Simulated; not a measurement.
# Fe₂B: which moments are parallel?

Fe₂B (space group I4̄2m, No. 121). Collinear spins, r²SCAN. Arrows show the moments; their direction in space is only a way to draw them. Other atoms are drawn small. Thin lines mark a cell that repeats in the calculation.

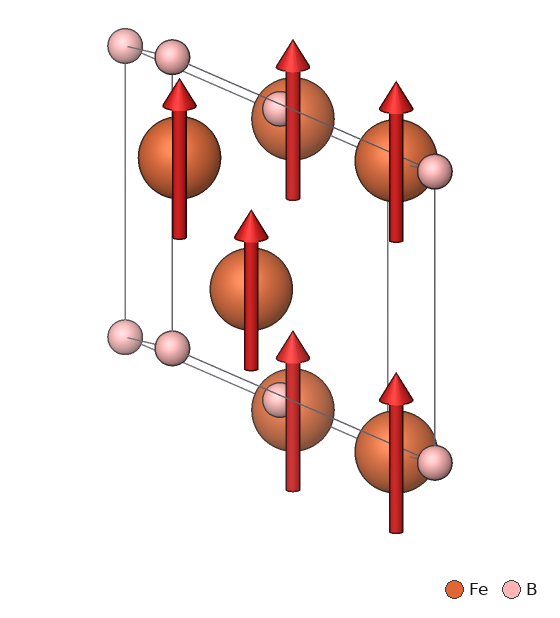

The Fe atoms carry 1.34 μB each, as the program attributes them to the atoms. Weaker moments, up to 0.10 μB on B, have no arrow. All Fe moments point the same way: the order is ferromagnetic. Whether this order is the lowest in energy takes runs of other orders to tell.

Measured cost: 64 s on 4 threads of Arm Neoverse V2, shared host (SCF, r2SCAN, spin-polarised, Fe2B, 6 atoms, k-mesh 10×10×10, cutoff 500 eV).
